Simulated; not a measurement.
## CHClSi: single-point calculation

CHClSi, computed with RKS B3LYP-D4/def2-TZVPP.

The geometry comes from this level: PBE0-D4/def2-TZVP.

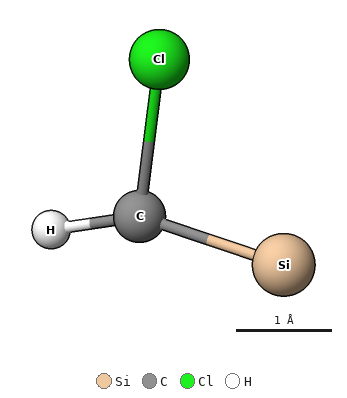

Fig. 1: The input geometry (ball-and-stick view, seen at a tilt). Bond lengths as drawn: C–Cl 1.81 Å, C–H 1.08 Å and C–Si 1.71 Å.

Input file
```yaml
crystal:
  periodic: [false, false, false]
  atoms:
    - {symbol: Si, position_ang: [0.416283, 1.438946, 0.485593]}
    - {symbol: C, position_ang: [-0.246837, 0.060112, -0.273602]}
    - {symbol: Cl, position_ang: [0.711482, -1.056370, 0.774799]}
    - {symbol: H, position_ang: [-0.880929, -0.442688, -0.986791]}
basis:
  gaussian: {orbitals: def2-TZVPP}
hamiltonian: {xc: {name: B3LYP}, dispersion: d4}
```

Run as:
```bash
dft run in.yaml --threads 2 --pin off --events-out ev --progress --plain --max-ram 4352MiB
```

Output
```
Functional definition: B3LYP
  name "B3LYP"
  cite "Stephens, Devlin, Chabalowski & Frisch, J. Phys. Chem. 98, 11623 (1994) doi:10.1021/j100096a001"
  cite "Becke, Phys. Rev. A 38, 3098 (1988) doi:10.1103/PhysRevA.38.3098"
  cite "Lee, Yang & Parr, Phys. Rev. B 37, 785 (1988) doi:10.1103/PhysRevB.37.785"
  cite "Vosko, Wilk & Nusair, Can. J. Phys. 58, 1200 (1980) doi:10.1139/p80-159"
  parameter a0 = 0.2
  parameter ax = 0.72
  parameter ac = 0.81
  exchange = (1 - a0 - ax)*slater_x + ax*b88_x + a0*exact_x
  correlation = (1 - ac)*vwn_rpa_c + ac*lyp_c
843 factors; their error is unknown
mean field evaluation 1: about -21444.3322 eV, gradient 5.9e1 eV
mean field evaluation 2: about -21416.8999 eV, gradient 1.0e2 eV
mean field evaluation 4: about -21452.6110 eV, gradient 8.1e0 eV
mean field evaluation 8: about -21452.7834 eV, gradient 1.5e-1 eV
mean field evaluation 16: about -21452.8161 eV, gradient 6.9e-5 eV
mean field -21452.81605976 eV, -788.3764489551 hartree, gradient 6.9e-5 eV, S^2 0.000000; 0 other end points of the search recorded, 0 dependent functions left out
reference -21452.81626143 eV, -788.3764563665 hartree; 19, 19 occupied and 110, 110 virtual orbitals, 843 factors
Total energy: -21452.98080974 eV, -788.3825034052 hartree
```

Key numbers

```json
{"quantity": "outcome", "value": "converged"}
{"quantity": "total energy", "value": "−21452.9808 eV"}
{"quantity": "mean-field energy", "value": "−21452.8163 eV"}
{"quantity": "dispersion energy", "value": "−0.1645 eV"}
{"quantity": "SCF solution under orbital rotations", "value": "stable"}
{"quantity": "hardware", "value": "2 threads of Arm Neoverse V1, 23 GiB of memory available, shared host"}
{"quantity": "wall time", "value": "1.6 s (CPU time 2.9 s)"}
{"quantity": "peak memory", "value": "0.3 GiB"}
```
